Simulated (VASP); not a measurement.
# How the atoms sit in BeTe

BeTe in the cubic space group F4̄3m, a = 5.563 Å. This is the relaxed structure, by LDA in VASP.

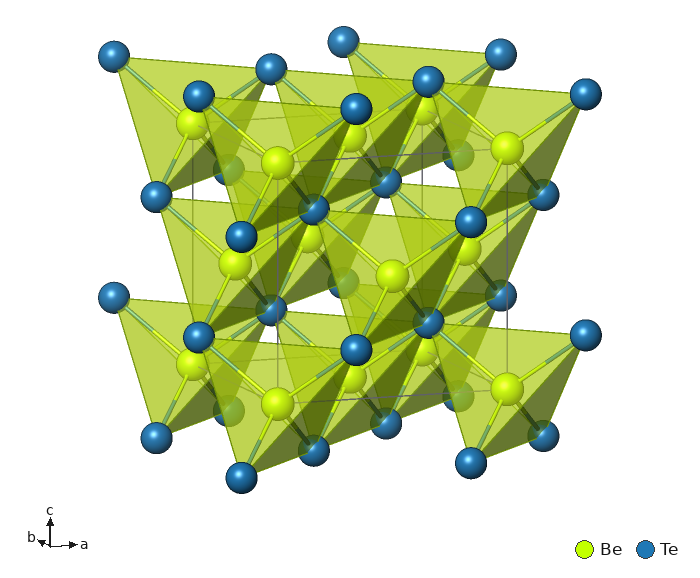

The Be atoms sit inside the shaded polyhedra. Thin lines mark the conventional cell. Atoms beyond the cell are drawn where they complete the neighbours of those inside.

Each Be has four Te neighbours, 2.41 Å away, at the corners of a regular tetrahedron. The BeTe₄ tetrahedra share corners with one another. Each Te is bound to four Be. The bonds link all atoms into one three-dimensional net.

The conventional cell holds 4 formula units in 172.2 Å³, which makes a density of 5.27 g/cm³.

Measured cost: 4.4 s on 4 MPI ranks of AMD EPYC 7R43 (Zen 3), shared host (VASP, cell relaxation, LDA, BeTe, 2 atoms, k-mesh 6×6×6, cutoff 450 eV).
